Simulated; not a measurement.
# CH4OZn: geometry relaxation

The run: geometry relaxation of CH4OZn (ZnMe(OH)). Method and program: RKS PBE0-D4/def2-TZVP.

The geometry: GFN2-xTB start. Figures and captions count atoms from 1; the log counts them from 0 in places.

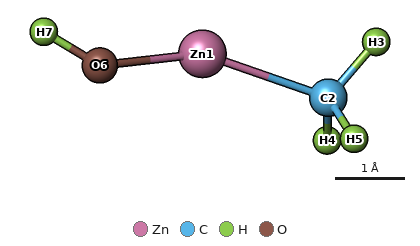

*The structure as given in the input (ball-and-stick view, seen at a tilt; atoms are numbered from 1 in the order of the input). Sticks mark near contacts.*

Bond lengths as drawn: C–H 1.08 Å, C–Zn 1.99 Å, H–O 0.95 Å and O–Zn 1.72 Å.

Input file
```yaml
crystal:
  periodic: [false, false, false]
  atoms:
    - {symbol: Zn, position_ang: [0.283380, -0.238160, -0.672190]}
    - {symbol: C, position_ang: [-0.040640, 0.078010, 1.266130]}
    - {symbol: H, position_ang: [0.872690, 0.107880, 1.845530]}
    - {symbol: H, position_ang: [-0.675700, -0.693210, 1.684430]}
    - {symbol: H, position_ang: [-0.545280, 1.031200, 1.379270]}
    - {symbol: O, position_ang: [-0.118900, -0.001530, -2.330970]}
    - {symbol: H, position_ang: [0.224470, -0.284180, -3.172190]}
basis:
  gaussian: {orbitals: def2-TZVP}
hamiltonian: {xc: pbe0, dispersion: d4}
scf: {lower_state_search: "off"}
output: {orbitals: {seedname: orbitals}}
relax: {f_tol: 0.02, max_steps: 100}
```

Machine: 4 threads of Arm Neoverse V2, 23 GiB of memory available, shared host.

Run as:
```bash
dft run in.yaml --threads 4 --pin off --events-out ev --progress --plain --max-ram 3916MiB
```

The program's output
```
Functional definition: PBE0
  name "PBE0"
  cite "Adamo & Barone, J. Chem. Phys. 110, 6158 (1999) doi:10.1063/1.478522"
  cite "Perdew, Burke & Ernzerhof, Phys. Rev. Lett. 77, 3865 (1996) doi:10.1103/PhysRevLett.77.3865"
  parent pbe
  parameter a = 0.25
  parameter kappa = 0.804
  parameter beta = 0.06672455060314922
  exchange = (1 - a)*pbe_x(kappa = kappa, mu = beta*pi^2/3) + a*exact_x
  correlation = pbe_c(beta = beta)
these checks for a lower state are left out or cut short: stability, starts, cluster_reference, orbital_swaps, neighbouring_geometries, increment
1048 factors; their error is unknown
mean field evaluation 1: about -51547.6419 eV, gradient 8.5e1 eV
mean field evaluation 2: about -51510.4214 eV, gradient 1.6e2 eV
mean field evaluation 4: about -51559.9772 eV, gradient 1.2e1 eV
mean field evaluation 8: about -51560.2493 eV, gradient 1.9e-1 eV
mean field evaluation 16: about -51560.3279 eV, gradient 2.9e-3 eV
mean field -51560.32790787 eV, -1894.8071017688 hartree, gradient 6.0e-6 eV, S^2 0.000000; 0 other end points of the search recorded, 0 dependent functions left out
the calculation of the forces begins
reference -51560.32793947 eV, -1894.8071029301 hartree; 24, 24 occupied and 110, 110 virtual orbitals, 1048 factors
relax step   1: F+E_penalty+E_count = -51560.39601914 eV  Δ(F+E_penalty+E_count) = +0.000e0 eV  max|allowed force component| = 1.876e0 eV/Å  Δτ_max = 0.0000 Å  (17 SCF iters, accepted)
these checks for a lower state are left out or cut short: stability, starts, cluster_reference, orbital_swaps, neighbouring_geometries, increment
1048 factors; their error is unknown
mean field -51560.47928888 eV, -1894.8126649182 hartree, gradient 1.0e-6 eV, S^2 0.000000; 0 other end points of the search recorded, 0 dependent functions left out
the calculation of the forces begins
reference -51560.47932067 eV, -1894.8126660866 hartree; 24, 24 occupied and 110, 110 virtual orbitals, 1048 factors
relax step   2: F+E_penalty+E_count = -51560.54688246 eV  Δ(F+E_penalty+E_count) = -1.509e-1 eV  max|allowed force component| = 7.596e-1 eV/Å  Δτ_max = 0.1765 Å  (21 SCF iters, accepted)
these checks for a lower state are left out or cut short: stability, starts, cluster_reference, orbital_swaps, neighbouring_geometries, increment
1048 factors; their error is unknown
mean field evaluation 32: about -51560.5361 eV, gradient 6.0e-5 eV
mean field -51560.53610591 eV, -1894.8147529057 hartree, gradient 1.0e-6 eV, S^2 0.000000; 0 other end points of the search recorded, 0 dependent functions left out
the calculation of the forces begins
reference -51560.53613807 eV, -1894.8147540875 hartree; 24, 24 occupied and 110, 110 virtual orbitals, 1048 factors
relax step   3: F+E_penalty+E_count = -51560.60353199 eV  Δ(F+E_penalty+E_count) = -5.665e-2 eV  max|allowed force component| = 9.028e-1 eV/Å  Δτ_max = 0.1950 Å  (28 SCF iters, accepted)
these checks for a lower state are left out or cut short: stability, starts, cluster_reference, orbital_swaps, neighbouring_geometries, increment
1048 factors; their error is unknown
mean field -51560.57232366 eV, -1894.8160838832 hartree, gradient 8.8e-7 eV, S^2 0.000000; 0 other end points of the search recorded, 0 dependent functions left out
the calculation of the forces begins
reference -51560.57235544 eV, -1894.8160850512 hartree; 24, 24 occupied and 110, 110 virtual orbitals, 1048 factors
relax step   4: F+E_penalty+E_count = -51560.63985835 eV  Δ(F+E_penalty+E_count) = -3.633e-2 eV  max|allowed force component| = 9.166e-1 eV/Å  Δτ_max = 0.1475 Å  (21 SCF iters, accepted)
these checks for a lower state are left out or cut short: stability, starts, cluster_reference, orbital_swaps, neighbouring_geometries, increment
1048 factors; their error is unknown
mean field -51560.58685239 eV, -1894.8166178044 hartree, gradient 1.3e-6 eV, S^2 0.000000; 0 other end points of the search recorded, 0 dependent functions left out
the calculation of the forces begins
reference -51560.58688430 eV, -1894.8166189771 hartree; 24, 24 occupied and 110, 110 virtual orbitals, 1048 factors
relax step   5: F+E_penalty+E_count = -51560.65451560 eV  Δ(F+E_penalty+E_count) = -1.466e-2 eV  max|allowed force component| = 4.173e-1 eV/Å  Δτ_max = 0.0545 Å  (21 SCF iters, accepted)
these checks for a lower state are left out or cut short: stability, starts, cluster_reference, orbital_swaps, neighbouring_geometries, increment
1048 factors; their error is unknown
mean field -51560.58989294 eV, -1894.8167295425 hartree, gradient 9.6e-7 eV, S^2 0.000000; 0 other end points of the search recorded, 0 dependent functions left out
the calculation of the forces begins
reference -51560.58992482 eV, -1894.8167307139 hartree; 24, 24 occupied and 110, 110 virtual orbitals, 1048 factors
relax step   6: F+E_penalty+E_count = -51560.65744569 eV  Δ(F+E_penalty+E_count) = -2.930e-3 eV  max|allowed force component| = 4.984e-2 eV/Å  Δτ_max = 0.0140 Å  (22 SCF iters, accepted)
these checks for a lower state are left out or cut short: stability, starts, cluster_reference, orbital_swaps, neighbouring_geometries, increment
1048 factors; their error is unknown
mean field -51560.59006275 eV, -1894.8167357828 hartree, gradient 1.0e-6 eV, S^2 0.000000; 0 other end points of the search recorded, 0 dependent functions left out
the calculation of the forces begins
reference -51560.59009462 eV, -1894.8167369540 hartree; 24, 24 occupied and 110, 110 virtual orbitals, 1048 factors
relax step   7: F+E_penalty+E_count = -51560.65757738 eV  Δ(F+E_penalty+E_count) = -1.317e-4 eV  max|allowed force component| = 4.032e-3 eV/Å  Δτ_max = 0.0026 Å  (23 SCF iters, accepted)
```

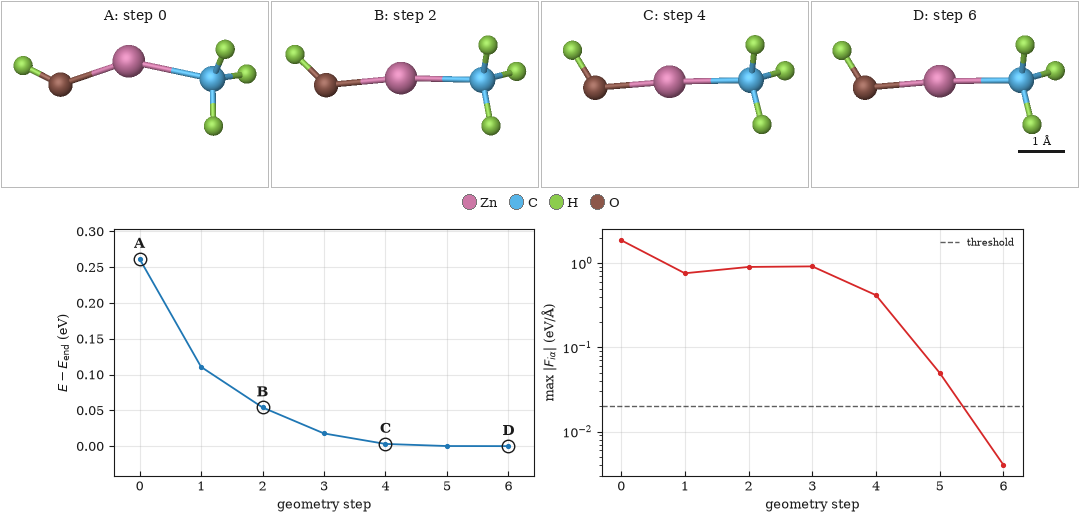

*Frames of the relaxation (ball-and-stick view, seen at a tilt) above the curves, on which the letters mark them (the first geometry is step 0 here and step 1 in the log).*

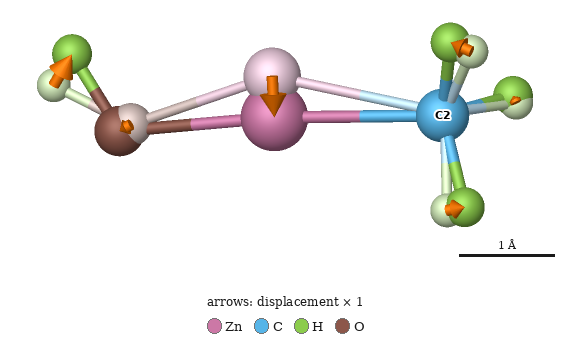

*Start (faint) and end (solid) with the displacements as orange arrows, at true length (ball-and-stick view, seen at a tilt). The two geometries are laid on each other by the best rigid fit.*

The largest move after the best rigid fit is that of Zn1, 0.44 Å. By element the largest moves are Zn 0.44 Å, H 0.40 Å, O 0.15 Å, C 0.04 Å. Distances before and after: Zn1–C2 1.990 → 1.920 Å, Zn1–O6 1.723 → 1.780 Å, C2–H3 1.082 → 1.092 Å, O6–H7 0.952 → 0.958 Å. Among the angles that change: C2–Zn1–O6 151.4° → 176.0°, Zn1–O6–H7 136.6° → 117.0°, Zn1–C2–H3 112.9° → 110.7°. The energy falls by 0.262 eV in 6 geometry steps. Largest force component: 1.9 eV/Å at the start, 0.004 eV/Å at the end. (Atoms are counted from 1 in the order of the input.)

```
Total energy: -51560.65760925 eV, -1894.8192180708 hartree
Atom 0 at    -0.065647     0.026629    -0.685174 Å, force     0.001244    -0.001234     0.002771 eV/Å
Atom 1 at    -0.061784     0.091179     1.233489 Å, force    -0.002211     0.001863    -0.001309 eV/Å
Atom 2 at     0.958688     0.044904     1.618845 Å, force     0.002053    -0.000878     0.001736 eV/Å
Atom 3 at    -0.624576    -0.746666     1.649558 Å, force     0.000107    -0.000976     0.001640 eV/Å
Atom 4 at    -0.517587     1.019428     1.584374 Å, force    -0.000295     0.000420     0.000543 eV/Å
Atom 5 at    -0.166408     0.044399    -2.461796 Å, force    -0.004032     0.003171    -0.003850 eV/Å
Atom 6 at     0.477335    -0.479862    -2.939287 Å, force     0.003134    -0.002365    -0.001531 eV/Å
Dipole moment:     0.224001    -0.167100     0.261535 e Å
Checks for a lower state left out: stability, starts, cluster_reference, orbital_swaps, neighbouring_geometries, increment
```

Trajectory as extended XYZ (Å, eV, eV/Å), 7 frames, from step=1 to step=7
```
7
Properties=species:S:1:pos:R:3:forces:R:3 step=1 energy=-51560.39602
Zn    0.2834   -0.2382   -0.6722   -0.3840   0.3574   1.8757
C    -0.0406    0.0780    1.2661    0.4556  -0.3717  -0.7521
H     0.8727    0.1079    1.8455    0.2841   0.0095   0.1349
H    -0.6757   -0.6932    1.6844   -0.1758  -0.2487   0.0270
H    -0.5453    1.0312    1.3793   -0.1132   0.2487  -0.1234
O    -0.1189   -0.0015   -2.3310   -0.2741   0.1571  -1.2239
H     0.2245   -0.2842   -3.1722    0.2074  -0.1523   0.0619
7
Properties=species:S:1:pos:R:3:forces:R:3 step=2 energy=-51560.54688
Zn    0.1426   -0.1326   -0.6583   -0.1248   0.1213   0.7193
C    -0.0423    0.0796    1.2798    0.2358  -0.1703  -0.5141
H     0.9131    0.0838    1.8069   -0.0065   0.0237  -0.0572
H    -0.6604   -0.7185    1.6898   -0.0555  -0.0144   0.0149
H    -0.5407    1.0366    1.4385   -0.0286   0.0338   0.0831
O    -0.1214    0.0005   -2.3864   -0.0431   0.0051  -0.7596
H     0.3091   -0.3494   -3.1702    0.0226   0.0008   0.5136
7
Properties=species:S:1:pos:R:3:forces:R:3 step=3 energy=-51560.60353
Zn   -0.0130   -0.0152   -0.6515    0.1385  -0.1186  -0.4104
C    -0.0579    0.0902    1.2628    0.0227   0.2011   0.1646
H     0.9549    0.0525    1.6902   -0.2711   0.0511  -0.1104
H    -0.6399   -0.7374    1.6782    0.0348   0.0634  -0.0094
H    -0.5382    1.0376    1.5584    0.1878  -0.2970  -0.0158
O    -0.1229    0.0058   -2.4298    0.2418  -0.2043  -0.5214
H     0.4170   -0.4334   -3.1084   -0.3544   0.3043   0.9028
7
Properties=species:S:1:pos:R:3:forces:R:3 step=4 energy=-51560.63986
Zn   -0.0362    0.0054   -0.6634   -0.0309  -0.0027  -0.6380
C    -0.0601    0.0886    1.2402    0.0584  -0.0198   0.1125
H     0.9569    0.0514    1.6381   -0.0541  -0.0093   0.0290
H    -0.6315   -0.7473    1.6492    0.0211   0.0405   0.0446
H    -0.5228    1.0248    1.5575   -0.0136  -0.0088   0.0612
O    -0.1557    0.0393   -2.4543   -0.6947   0.5887   0.9166
H     0.4494   -0.4622   -2.9674    0.7138  -0.5886  -0.5259
7
Properties=species:S:1:pos:R:3:forces:R:3 step=5 energy=-51560.65452
Zn   -0.0738    0.0347   -0.6892    0.0517  -0.0274   0.2926
C    -0.0586    0.0914    1.2279   -0.0681  -0.0058   0.0193
H     0.9596    0.0418    1.6163    0.0331   0.0189  -0.0074
H    -0.6219   -0.7456    1.6445   -0.0075  -0.0205  -0.0076
H    -0.5186    1.0161    1.5816    0.0165   0.0256   0.0172
O    -0.1672    0.0454   -2.4529    0.1308  -0.1182  -0.4173
H     0.4806   -0.4838   -2.9282   -0.1565   0.1274   0.1032
7
Properties=species:S:1:pos:R:3:forces:R:3 step=6 energy=-51560.65745
Zn   -0.0638    0.0262   -0.6846   -0.0083   0.0062   0.0010
C    -0.0626    0.0922    1.2315    0.0074  -0.0115   0.0498
H     0.9581    0.0449    1.6168   -0.0017   0.0028   0.0029
H    -0.6242   -0.7463    1.6484    0.0006  -0.0010  -0.0043
H    -0.5183    1.0189    1.5866    0.0017   0.0045  -0.0118
O    -0.1652    0.0446   -2.4596   -0.0084   0.0058  -0.0319
H     0.4760   -0.4806   -2.9391    0.0087  -0.0068  -0.0058
7
Properties=species:S:1:pos:R:3:forces:R:3 step=7 energy=-51560.65758
Zn   -0.0656    0.0266   -0.6852    0.0012  -0.0012   0.0028
C    -0.0618    0.0912    1.2335   -0.0022   0.0019  -0.0013
H     0.9587    0.0449    1.6188    0.0021  -0.0009   0.0017
H    -0.6246   -0.7467    1.6496    0.0001  -0.0010   0.0016
H    -0.5176    1.0194    1.5844   -0.0003   0.0004   0.0005
O    -0.1664    0.0444   -2.4618   -0.0040   0.0032  -0.0039
H     0.4773   -0.4799   -2.9393    0.0031  -0.0024  -0.0015
```

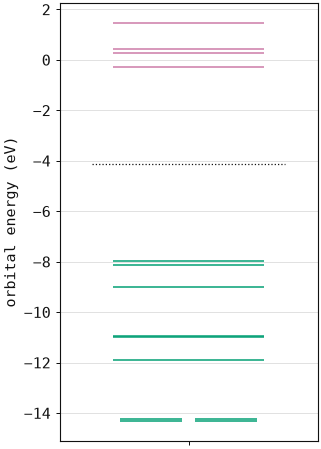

*Orbital energies near the frontier; the dotted line parts filled from empty levels, and levels within 0.02 eV of each other stand side by side.*

Highest filled −7.97 eV, lowest empty −0.29 eV, 7.68 eV apart.

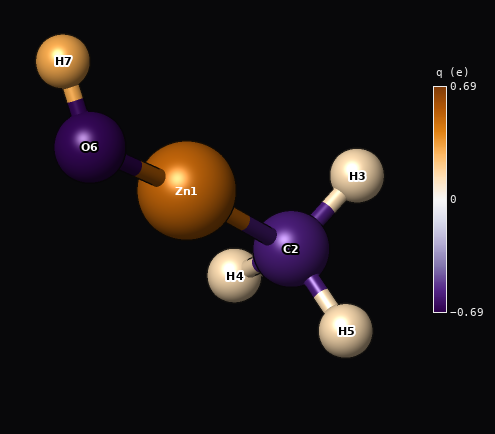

*Mulliken charges, as the colour of each atom (ball-and-stick view, seen at a tilt; atoms are numbered from 1 in the order of the input; Mulliken charges depend strongly on the basis).*

By element: Zn +0.51, C −0.58, H +0.14 to +0.31 and O −0.66 e.

Results in brief

| quantity | value |
| --- | --- |
| outcome | converged |
| total energy | −51560.6576 eV |
| mean-field energy | −51560.5901 eV |
| dispersion energy | −0.0675 eV |
| HOMO | −7.97 eV |
| LUMO | −0.29 eV |
| largest force (length of the vector) at the end | 0.006 eV/Å |
| dipole moment | 1.84 D |
| wall time | 8.5 s (CPU time 30 s) |
| peak memory | 0.28 GiB |
